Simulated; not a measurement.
## TiO2: geometry relaxation

- system: TiO2 (P4₂/mnm, 6 atoms in the cell)
- method: DFT, PBE, plane-wave PAW, default files, scalar-relativistic, no spin polarisation

The structure derives from an entry of the Crystallography Open Database. It belongs to a series of runs on one base structure; here: ions relaxed at fixed cell.

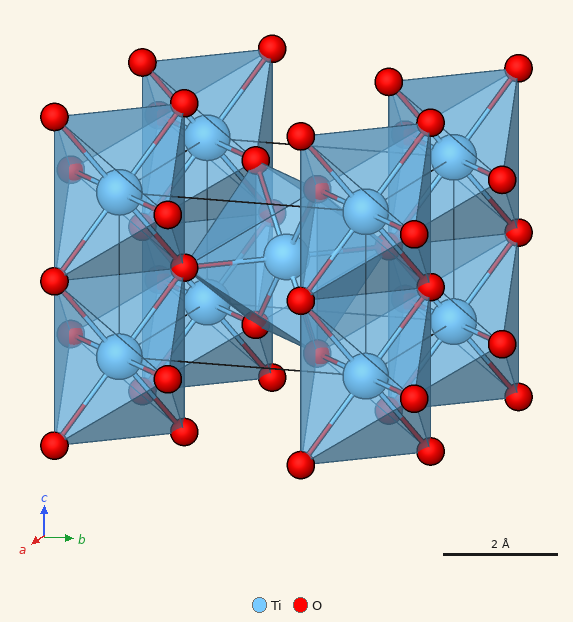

The starting structure (polyhedral view of the cell of the calculation, seen slightly off an axis; polyhedra are completed across the faces of the cell).

The input
```yaml
crystal:
  lattice:
    - [4.594, 0.0, 0.0]
    - [0.0, 4.594, 0.0]
    - [0.0, 0.0, 2.959]
  atoms:
    - { symbol: Ti, position: [0.0, 0.0, 0.0] }
    - { symbol: Ti, position: [0.5, 0.5, 0.5] }
    - { symbol: O, position: [0.306, 0.306, 0.0] }
    - { symbol: O, position: [0.194, 0.806, 0.5] }
    - { symbol: O, position: [0.694, 0.694, 0.0] }
    - { symbol: O, position: [0.806, 0.194, 0.5] }
kpoints:
  mp_grid: { grid: [7, 7, 11] }
scf:
  occupations: { method: fermi_dirac, width: 0.01 }
hamiltonian:
  xc: pbe
  pseudopotentials: { kind: paw }
output:
  forces: true
  stress: true
  populations: true
  efg:
    quadrupole_moments_barn: { Ti: 0.247, O: -0.02558 }
    contact_densities: true
relax:
  f_tol: 0.02
  max_steps: 60
```

Launched with:
```bash
dft run input.yaml --threads 1 --pin off --max-ram 3072MiB --backend cpu --events-out ev --progress --plain --runs-dir out
```

What the program printed
```
Warning: output.stress: scf.convergence.dr2_threshold = 1e-7 eV (the SCF's general default) is looser than the 6e-10 eV advised for a printed stress (1e-10 eV for each atom of the cell: 6). What an SCF threshold leaves in a stress goes as its square root, and in the free energy as the threshold itself, and one threshold admits the most on a small cell: of the crystals measured, under no hybrid functional and no lock of the moments, on runs that ended without the residual-converged pass, on stresses that held no estimate of that error, the worst erred by over 100 MPa in a component at 1e-7 eV an atom and by under 5 at 1e-10. Every solve of this run answers to scf.convergence.dr2_threshold, and the tensor of one is reported: a single SCF on the reported geometry and on this run's grids (its basis.xc_grid and basis.ecutrho_ratio typed), with scf.convergence.dr2_threshold at 6e-10 eV or tighter, prints it and tightens no other solve. Else set scf.convergence.dr2_threshold to 6e-10 eV or tighter. The threshold is an SCF's pass mark: one that does not reach it within its budget of iterations ends unconverged, or closes short of it on a stop that the run arms, and scf.convergence.dr2_threshold's page says what that costs each kind of run
Engine: dft, aarch64-unknown-linux-gnu
Pseudopotentials: kind: paw
Pseudopotential: Ti, paw, valence charge 12, recommended cutoff 420 eV (normal), Ti.paw
Pseudopotential: O, paw, valence charge 6, recommended cutoff 420 eV (normal), O.paw
Functional definition: PBE
  parameter kappa = 0.804
  parameter beta = 0.06672455060314922
  exchange = pbe_x(kappa = kappa, mu = beta*pi^2/3)
  correlation = pbe_c(beta = beta)
Crystal: 6 atoms, lattice volume = 62.449 Å³
Basis set: ecut = 420 eV, 1217 PW (Γ), exchange–correlation on 64×64×40 points (8 copies of the dense FFT grid, shifted against one another)
Bands: 30, of which v1, the nominal top of the filled ones, is band 24 counted from 1 (23 counted from 0)
Symmetry: 16 space group operations
Space group: P42/mnm (ITA 136), of the structure as read, at distance tolerance 4.0e-5 Å
k-points: 60 of 539
Non-local potential: Ti, projectors of the file, l = 0: 3, l = 1: 2, l = 2: 3, l = 3: 1
Non-local potential: O, projectors of the file, l = 0: 2, l = 1: 2, l = 2: 1
PAW form: soft (Blöchl's): semilocal exchange-correlation on the pseudo side does not see the compensation charge
PAW one-centre angular grid: Ti, 590 points (default); XC on 64 Gauss nodes
PAW one-centre angular grid: O, 110 points (default); XC on 64 Gauss nodes
Initial density: superposition of atomic densities (neutral atoms: chi_scale 0, normalization atom), corrected by the library's trained network
Initial wavefunctions: pseudopotential atomic-orbital guess
Functional: x = pbe(κ = 0.804, μ = 0.2195149727645171), c = pbe(β = 0.06672455060314922)
SCF iter   1: F=—  HF=-7277.276460 eV  |F-HF|=—  |Δ(HF+E_count)|=         —  Δρ=2.20e-3  dr2=1.82e-3  ethr=1.77e-3  ⟨swp⟩=5.8  Hψ=7385  notcnv=0
preconditioner: auto → Resta (q_TF=auto, 2.611 Å⁻¹)  ε∞=8.9  [insulator: Δε(μ)=1.914 eV  Ē_g=9.432 eV  σ=0.010 eV  W_gap=1.00  n_scr=18 (ndim 8)  ℏωp=26.6 eV  f_vac=0.019  D(μ)=0.00/eV (n_scr^D=0)  ε∞_Penn≈8.9]
SCF iter   2: F=—  HF=-7277.277108 eV  |F-HF|=—  |Δ(HF+E_count)|=   6.48e-4  Δρ=1.31e-3  dr2=5.53e-4  ethr=3.79e-6  ⟨swp⟩=2.6  Hψ=3569  notcnv=0  defer=84
SCF iter   3: F=—  HF=-7277.277360 eV  |F-HF|=—  |Δ(HF+E_count)|=   2.52e-4  Δρ=6.48e-4  dr2=1.52e-4  ethr=1.15e-6  ⟨swp⟩=2.0  Hψ=2712  notcnv=0  defer=84
SCF iter   4: F=—  HF=-7277.277510 eV  |F-HF|=—  |Δ(HF+E_count)|=   1.50e-4  Δρ=1.65e-4  dr2=1.50e-5  ethr=3.18e-7  ⟨swp⟩=2.3  Hψ=2684  notcnv=0  defer=84
iter 5 did not close the SCF: its close was put off for the readings that it lacked (scf_convergence_deferred on its scf_iter line)
SCF iter   5: F=-7277.277522 eV  HF=-7277.277521 eV  |F-HF|=1.72e-7  |Δ(HF+E_count)|=   1.13e-5  Δρ=3.41e-5  dr2=8.04e-7  ethr=3.12e-8  ⟨swp⟩=2.0  Hψ=2472  notcnv=0  defer=84
SCF iter   6: F=-7277.277522 eV  HF=-7277.277522 eV  |F-HF|=6.23e-8  |Δ(HF+E_count)|=   2.75e-7  Δρ=1.02e-5  dr2=7.73e-8  ethr=1.67e-9  ⟨swp⟩=1.9  Hψ=5436  notcnv=0
SCF 1 converged in 6 iterations: F = -7277.277522 eV  dr2 = 7.73e-8
  greatest PAW one-centre occupation: 0.999 electrons in one spin orbital (limit 2), on the Ti atom at site 1 (counted from 0), in its partial waves of l = 0
relax step   1: F+E_penalty+E_count = -7277.27752174 eV  Δ(F+E_penalty+E_count) = +0.000e0 eV  max|allowed force component| = 1.649e-1 eV/Å  Δτ_max = 0.0000 Å  (6 SCF iters, dr2 threshold 1.00e-5 eV, accepted)
Initial density: handed on by an earlier stage of this run
Initial wavefunctions: those handed on with the density
iter 1 solved again at ethr=6.28e-7 eV; its pass at ethr=3.10e-3 eV (dr2=3.02e-4 eV) is discarded
SCF iter   1: F=—  HF=-7277.281163 eV  |F-HF|=—  |Δ(HF+E_count)|=         —  Δρ=7.19e-4  dr2=3.05e-4  ethr=6.28e-7  ⟨swp⟩=1.8  Hψ=5267  notcnv=0  defer=84
preconditioner: auto → Resta (q_TF=auto, 2.611 Å⁻¹)  ε∞=8.9  [insulator: Δε(μ)=1.910 eV  Ē_g=9.440 eV  σ=0.010 eV  W_gap=1.00  n_scr=18 (ndim 8)  ℏωp=26.6 eV  f_vac=0.018  D(μ)=0.00/eV (n_scr^D=0)  ε∞_Penn≈8.9]
SCF iter   2: F=—  HF=-7277.281059 eV  |F-HF|=—  |Δ(HF+E_count)|=   1.04e-4  Δρ=4.11e-4  dr2=1.06e-4  ethr=6.28e-7  ⟨swp⟩=1.0  Hψ=1716  notcnv=0  defer=84
SCF iter   3: F=—  HF=-7277.281029 eV  |F-HF|=—  |Δ(HF+E_count)|=   3.01e-5  Δρ=2.33e-4  dr2=3.26e-5  ethr=2.21e-7  ⟨swp⟩=2.0  Hψ=2675  notcnv=0  defer=84
SCF iter   4: F=-7277.281023 eV  HF=-7277.281023 eV  |F-HF|=1.04e-7  |Δ(HF+E_count)|=   5.51e-6  Δρ=5.92e-5  dr2=1.28e-6  ethr=3.54e-9  ⟨swp⟩=3.0  Hψ=6718  notcnv=0
SCF 2 converged in 4 iterations: F = -7277.281023 eV  dr2 = 1.28e-6
  greatest PAW one-centre occupation: 0.999 electrons in one spin orbital (limit 2), on the Ti atom at site 0 (counted from 0), in its partial waves of l = 0
relax step   2: F+E_penalty+E_count = -7277.28102300 eV  Δ(F+E_penalty+E_count) = -3.501e-3 eV  max|allowed force component| = 9.431e-2 eV/Å  Δτ_max = 0.0048 Å  (4 SCF iters, dr2 threshold 1.70e-6 eV, accepted)
SCF iter   1: F=—  HF=-7277.282938 eV  |F-HF|=—  |Δ(HF+E_count)|=         —  Δρ=9.54e-4  dr2=5.59e-4  ethr=1.14e-5  ⟨swp⟩=2.6  Hψ=3952  notcnv=0  defer=84
preconditioner: auto → Resta (q_TF=auto, 2.611 Å⁻¹)  ε∞=8.9  [insulator: Δε(μ)=1.873 eV  Ē_g=9.430 eV  σ=0.010 eV  W_gap=1.00  n_scr=18 (ndim 8)  ℏωp=26.6 eV  f_vac=0.018  D(μ)=0.00/eV (n_scr^D=0)  ε∞_Penn≈8.9]
SCF iter   2: F=—  HF=-7277.282810 eV  |F-HF|=—  |Δ(HF+E_count)|=   1.27e-4  Δρ=5.54e-4  dr2=2.03e-4  ethr=1.16e-6  ⟨swp⟩=1.0  Hψ=2280  notcnv=0  defer=84
SCF iter   3: F=—  HF=-7277.282751 eV  |F-HF|=—  |Δ(HF+E_count)|=   5.87e-5  Δρ=2.07e-4  dr2=2.52e-5  ethr=4.23e-7  ⟨swp⟩=2.0  Hψ=2675  notcnv=0  defer=84
SCF iter   4: F=—  HF=-7277.282748 eV  |F-HF|=—  |Δ(HF+E_count)|=   3.42e-6  Δρ=8.50e-5  dr2=3.49e-6  ethr=5.25e-8  ⟨swp⟩=2.0  Hψ=2430  notcnv=0  defer=84
SCF iter   5: F=-7277.282748 eV  HF=-7277.282748 eV  |F-HF|=6.73e-8  |Δ(HF+E_count)|=   2.01e-8  Δρ=2.10e-5  dr2=2.98e-7  ethr=1.16e-9  ⟨swp⟩=2.8  Hψ=6609  notcnv=0
SCF 3 converged in 5 iterations: F = -7277.282748 eV  dr2 = 2.98e-7
relax step   3: F+E_penalty+E_count = -7277.28274806 eV  Δ(F+E_penalty+E_count) = -1.725e-3 eV  max|allowed force component| = 1.538e-3 eV/Å  Δτ_max = 0.0064 Å  (5 SCF iters, dr2 threshold 5.56e-7 eV, accepted)
iter 1 solved again at ethr=6.15e-10 eV; its pass at ethr=3.10e-3 eV (dr2=2.95e-7 eV) is discarded
SCF iter   1: F=—  HF=-7277.282742 eV  |F-HF|=—  |Δ(HF+E_count)|=         —  Δρ=2.12e-5  dr2=2.95e-7  ethr=6.15e-10  ⟨swp⟩=1.0  Hψ=5040  notcnv=0  defer=84
preconditioner: auto → Resta (q_TF=auto, 2.611 Å⁻¹)  ε∞=8.9  [insulator: Δε(μ)=1.868 eV  Ē_g=9.429 eV  σ=0.010 eV  W_gap=1.00  n_scr=18 (ndim 8)  ℏωp=26.6 eV  f_vac=0.018  D(μ)=0.00/eV (n_scr^D=0)  ε∞_Penn≈8.9]
SCF iter   2: F=—  HF=-7277.282748 eV  |F-HF|=—  |Δ(HF+E_count)|=   6.09e-6  Δρ=1.39e-5  dr2=1.63e-7  ethr=6.14e-10  ⟨swp⟩=2.9  Hψ=3502  notcnv=0  defer=84
SCF iter   3: F=—  HF=-7277.282748 eV  |F-HF|=—  |Δ(HF+E_count)|=   6.96e-8  Δρ=1.53e-5  dr2=1.41e-7  ethr=2.08e-10  ⟨swp⟩=4.0  Hψ=5880  notcnv=0
SCF iter   4: F=-7277.282748 eV  HF=-7277.282748 eV  |F-HF|=5.71e-10  |Δ(HF+E_count)|=   1.12e-8  Δρ=2.51e-6  dr2=3.51e-9  ethr=2.08e-10  ⟨swp⟩=2.9  Hψ=6261  notcnv=0
SCF 4 converged in 4 iterations: F = -7277.282748 eV  dr2 = 3.51e-9
relax step   4: F+E_penalty+E_count = -7277.28274809 eV  Δ(F+E_penalty+E_count) = -3.793e-8 eV  max|allowed force component| = 1.458e-3 eV/Å  Δτ_max = 0.0000 Å  (4 SCF iters, accepted)
```

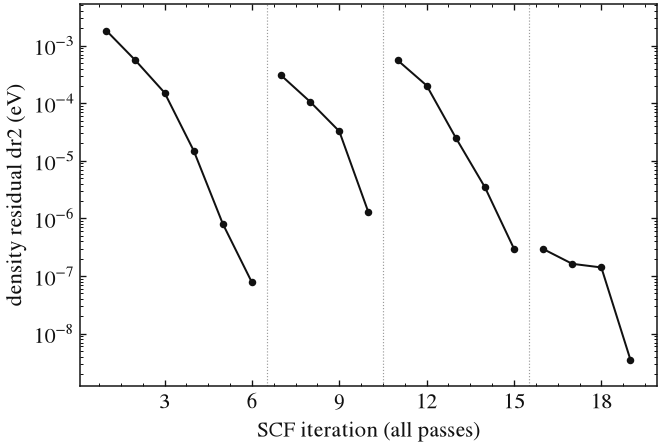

Convergence of the self-consistent field: density residual dr2 against the SCF iteration. The dotted lines part the SCF passes of the relaxation: geometry steps, rejected trials and re-solves on a re-selected basis. The passes take 6, 4, 5 and 4 iterations.

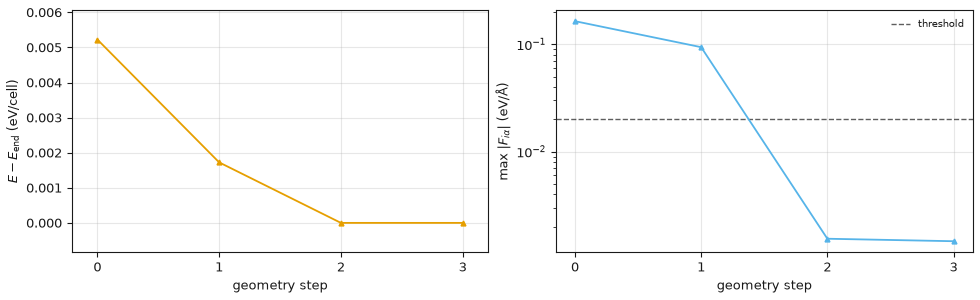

Progress of the relaxation, step by step (the first geometry is step 0 here and step 1 in the log). The largest moves, 0.011 Å, are those of O3, O4, O5 and O6. Ti stays in place. The lattice vectors keep their values. Distances before and after: Ti1–O3 1.988 → 1.977 Å, Ti1–O4 1.944 → 1.951 Å. The space group stays P4_2/mnm (No. 136). After 3 geometry steps the energy has fallen by 5.2 meV per cell of the calculation. The largest force component goes from 0.16 to 0.0015 eV/Å. (Atoms are counted from 1 in the order of the input.)

```
NSCF: frozen V_eff on 60 k-points
the band table was solved once a step of the walk had ended and its energy, with any forces and stress, was formed, with the checks that follow a solve (7772 applications of the Hamiltonian). They found nothing against the state; the energy, forces and stress were not computed again (output.eigenvalues in the input reference)
SCF converged after 4 iterations
Free energy (F): -7277.282748 eV
Harris-Foulkes:  -7277.282748 eV  (|F-HF|=5.71e-10)
Internal energy: -7277.282748 eV  (E = F + TS)
E sigma→0 (E₀):  -7277.282748 eV
Fermi energy:    10.076761 eV
--- Per-component energies (eV) ---
  E_band       = -391.150569
  E_kinetic    = 1247.188262
  E_local      = -3083.761862  (includes V_loc(G=0)·N_el)
  E_nonlocal   = 196.417543
  E_hartree    = 1174.412305
  E_xc         = -492.866961
  E_vxc        = -624.226864  (∫ρ·V_xc dr)
  E_paw        = -2721.938536  (= ΣΔE_a)
  E_vpaw       = -475.604691  (= ΣTr[D̂ρ^β])
  E_aug_tail   = 0.010093  (compensation charges beyond the density's cutoff)
  E_ewald      = -3596.743592
  E_smearing   = -0.000000  (= −TS)
  E_closure    = 0.000000  (closes the sum)
  Σ components = -7277.282748   (vs F -7277.282748, Δ=0.00e0)
--- Forces (eV/Å), atoms counted from 1 ---
  atom   1  Ti     0.00000000    -0.00000000     0.00000000
  atom   2  Ti     0.00000000     0.00000000     0.00000000
  atom   3  O     -0.00145780    -0.00145780     0.00000000
  atom   4  O      0.00145780    -0.00145780     0.00000000
  atom   5  O      0.00145780     0.00145780     0.00000000
  atom   6  O     -0.00145780     0.00145780     0.00000000
  max |Σ_I F_I| component: 4.34e-18 eV/Å
--- Stress (GPa, compression-positive) ---
        5.160766       0.000000       0.000000
        0.000000       5.160766       0.000000
        0.000000       0.000000       4.172913
  P = ⅓ Tr σ = 4.8315 GPa (48.315 kbar)
--- PAW observables at the nuclei: V_zz in 10²¹ V/m², potentials from the cell's mean, atoms counted from 1 ---
  atom   1  Ti V_zz =    -2.009614   η = 0.0976   by run symmetry: allowed   C_q = -12.0023 MHz
            electrostatic potential = -2527.092764 V   contact ρ = 56792.048370 e/Å³
  atom   2  Ti V_zz =    -2.009614   η = 0.0976   by run symmetry: allowed   C_q = -12.0023 MHz
            electrostatic potential = -2527.092764 V   contact ρ = 56792.048370 e/Å³
  atom   3  O  V_zz =    +2.397441   η = 0.9959   by run symmetry: allowed   C_q = -1.4829 MHz
            electrostatic potential = -624.764077 V   contact ρ = 2157.451172 e/Å³
  atom   4  O  V_zz =    +2.397441   η = 0.9959   by run symmetry: allowed   C_q = -1.4829 MHz
            electrostatic potential = -624.764077 V   contact ρ = 2157.451172 e/Å³
  atom   5  O  V_zz =    +2.397441   η = 0.9959   by run symmetry: allowed   C_q = -1.4829 MHz
            electrostatic potential = -624.764077 V   contact ρ = 2157.451172 e/Å³
  atom   6  O  V_zz =    +2.397441   η = 0.9959   by run symmetry: allowed   C_q = -1.4829 MHz
            electrostatic potential = -624.764077 V   contact ρ = 2157.451172 e/Å³
--- Band table (eV; the first three rows and the last of 60) ---
  k-point 0: bands = ["-47.7314", "-47.7143", "-24.0509", "-24.0509", "-23.8852", "-23.8852", "-23.8456", "-23.8107", "-9.0718", "-7.9005", "-7.1637", "-7.1637", "3.3737", "3.7874", "4.2174", "5.3207", "5.3207", "6.5894", "6.5894", "7.1508", "8.4330", "8.6884", "8.6884", "9.1427", "11.0111", "11.3009", "11.5402", "11.6400", "11.6400", "13.5410"]
  k-point 1: bands = ["-47.7279", "-47.7114", "-24.0416", "-24.0416", "-23.8836", "-23.8836", "-23.8815", "-23.8486", "-8.9850", "-7.8510", "-7.2048", "-7.2048", "3.4946", "3.8786", "4.3125", "5.2170", "5.2170", "6.7702", "6.7702", "6.8962", "8.0775", "8.5192", "8.5192", "9.1029", "11.2263", "11.3838", "11.4851", "11.7493", "11.7493", "13.6512"]
  k-point 2: bands = ["-47.7183", "-47.7038", "-24.0161", "-24.0161", "-23.9769", "-23.9492", "-23.8797", "-23.8797", "-8.7439", "-7.7245", "-7.3147", "-7.3147", "3.8295", "4.1249", "4.5938", "5.0712", "5.0712", "6.3005", "7.1219", "7.1219", "7.3080", "8.0805", "8.0805", "8.9349", "11.3877", "11.5518", "11.6505", "12.0224", "12.0224", "13.4561"]
  k-point 59: bands = ["-47.6831", "-47.6830", "-24.2697", "-24.2679", "-23.9178", "-23.9151", "-23.8856", "-23.8853", "-7.8279", "-7.7553", "-7.5193", "-7.4436", "4.2666", "4.4354", "4.6097", "4.7318", "5.5439", "5.6939", "6.4436", "6.4729", "7.7574", "7.8119", "8.3722", "8.4387", "11.5623", "11.7953", "12.3070", "12.3333", "12.3583", "12.5580"]
--- Relaxed structure (4 steps of the walk, 4 accepted, 0 SCFs on fresh bases) ---
  F+E_penalty+E_count = -7277.28274809 eV   max|allowed force component| = 1.458e-3 eV/Å
  atoms:
    - { symbol: Ti, position: [3.14671940933247e-20, -1.5733597046662333e-20, 0.0] }
    - { symbol: Ti, position: [0.5, 0.5, 0.49999999999999994] }
    - { symbol: O, position: [0.3042806820013201, 0.3042806820013201, 0.0] }
    - { symbol: O, position: [0.19571931799867995, 0.8042806820013201, 0.49999999999999994] }
    - { symbol: O, position: [0.6957193179986798, 0.6957193179986798, 0.0] }
    - { symbol: O, position: [0.8042806820013201, 0.19571931799867995, 0.49999999999999994] }
--- Löwdin populations: 6 sites ---
  site symbol       q [e]
     0     Ti     10.6318
     1     Ti     10.6318
     2      O      6.6448
     3      O      6.6448
     4      O      6.6448
     5      O      6.6448
  spilling = 0.003276 (of n_electrons = 48.000000)
```

File populations.tsv
```
# site	symbol	l	j	q
# orbitals = lowdin
# n_electrons = 48.000000
# spilling = 0.003276
0	Ti	0_3S	-	1.927726
0	Ti	0_4S	-	0.444149
0	Ti	1_3P	-	5.988091
0	Ti	2_3D	-	2.271868
1	Ti	0_3S	-	1.927726
1	Ti	0_4S	-	0.444149
1	Ti	1_3P	-	5.988091
1	Ti	2_3D	-	2.271868
2	O	0_2S	-	1.756436
2	O	1_2P	-	4.888335
3	O	0_2S	-	1.756436
3	O	1_2P	-	4.888335
4	O	0_2S	-	1.756436
4	O	1_2P	-	4.888335
5	O	0_2S	-	1.756436
5	O	1_2P	-	4.888335
```

Trajectory as extended XYZ (Å, eV, eV/Å), 4 frames, from step=1 to step=4
```
6
Lattice="4.5940 0.0000 0.0000 0.0000 4.5940 0.0000 0.0000 0.0000 2.9590" Properties=species:S:1:pos:R:3:forces:R:3 step=1 energy=-7277.27752
Ti    0.0000    0.0000    0.0000    0.0000   0.0000   0.0000
Ti    2.2970    2.2970    1.4795    0.0000   0.0000   0.0000
O     1.4058    1.4058    0.0000   -0.1649  -0.1649   0.0000
O     0.8912    3.7028    1.4795    0.1649  -0.1649   0.0000
O     3.1882    3.1882    0.0000    0.1649   0.1649   0.0000
O     3.7028    0.8912    1.4795   -0.1649   0.1649   0.0000
6
Lattice="4.5940 0.0000 0.0000 0.0000 4.5940 0.0000 0.0000 0.0000 2.9590" Properties=species:S:1:pos:R:3:forces:R:3 step=2 energy=-7277.28102
Ti    0.0000    0.0000    0.0000    0.0000   0.0000   0.0000
Ti    2.2970    2.2970    1.4795    0.0000   0.0000   0.0000
O     1.4024    1.4024    0.0000   -0.0943  -0.0943   0.0000
O     0.8946    3.6994    1.4795    0.0943  -0.0943   0.0000
O     3.1916    3.1916    0.0000    0.0943   0.0943   0.0000
O     3.6994    0.8946    1.4795   -0.0943   0.0943   0.0000
6
Lattice="4.5940 0.0000 0.0000 0.0000 4.5940 0.0000 0.0000 0.0000 2.9590" Properties=species:S:1:pos:R:3:forces:R:3 step=3 energy=-7277.28275
Ti    0.0000    0.0000    0.0000    0.0000   0.0000   0.0000
Ti    2.2970    2.2970    1.4795    0.0000   0.0000   0.0000
O     1.3979    1.3979    0.0000   -0.0015  -0.0015   0.0000
O     0.8991    3.6949    1.4795    0.0015  -0.0015   0.0000
O     3.1961    3.1961    0.0000    0.0015   0.0015   0.0000
O     3.6949    0.8991    1.4795   -0.0015   0.0015   0.0000
6
Lattice="4.5940 0.0000 0.0000 0.0000 4.5940 0.0000 0.0000 0.0000 2.9590" Properties=species:S:1:pos:R:3:forces:R:3 step=4 energy=-7277.28275
Ti    0.0000    0.0000    0.0000    0.0000   0.0000   0.0000
Ti    2.2970    2.2970    1.4795    0.0000   0.0000   0.0000
O     1.3979    1.3979    0.0000   -0.0015  -0.0015   0.0000
O     0.8991    3.6949    1.4795    0.0015  -0.0015   0.0000
O     3.1961    3.1961    0.0000    0.0015   0.0015   0.0000
O     3.6949    0.8991    1.4795   -0.0015   0.0015   0.0000
```

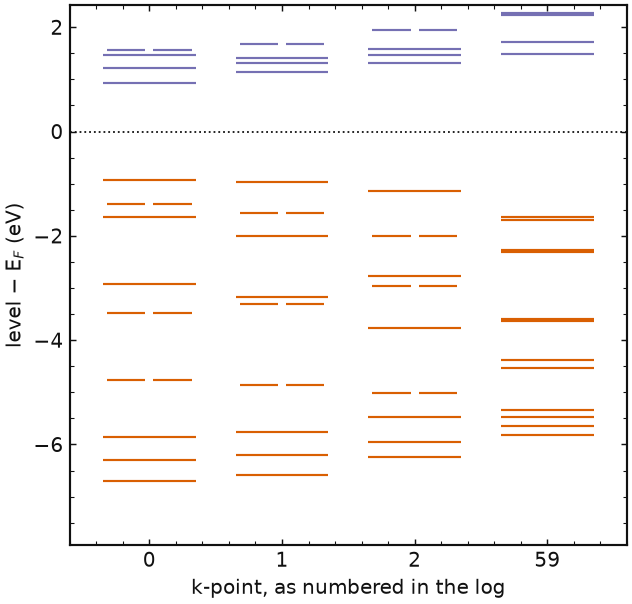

Kohn–Sham levels near the Fermi level (dotted) at the few k-points that the log prints; levels within 0.02 eV of each other stand side by side. Among these points the highest filled and lowest empty levels are 1.87 eV apart, which is the gap on the mesh.

Key numbers

```tsv
quantity	value
outcome	converged
space group (tolerance 0.01 Å)	P4₂/mnm (136)
electrons treated	48
free energy	−7277.2827 eV
Fermi energy	10.077 eV
gap on the k-point mesh	1.87 eV
pressure	4.83 GPa
final volume	62.45 Å³
field gradient V_zz (10²¹ V/m²)	Ti −2.01, Ti −2.01, O 2.40, O 2.40, O 2.40, O 2.40
largest force (length of the vector) at the end	0.002 eV/Å
final cell	a = 4.594 Å, b = 4.594 Å, c = 2.959 Å, α = 90.00°, β = 90.00°, γ = 90.00°
hardware	1 thread of Arm Neoverse N1, 54 GiB of memory available, shared host
wall time	38 s
peak memory	0.42 GiB
```

Remarks

Warnings of the run: the SCF threshold is looser than advised for the printed stress.
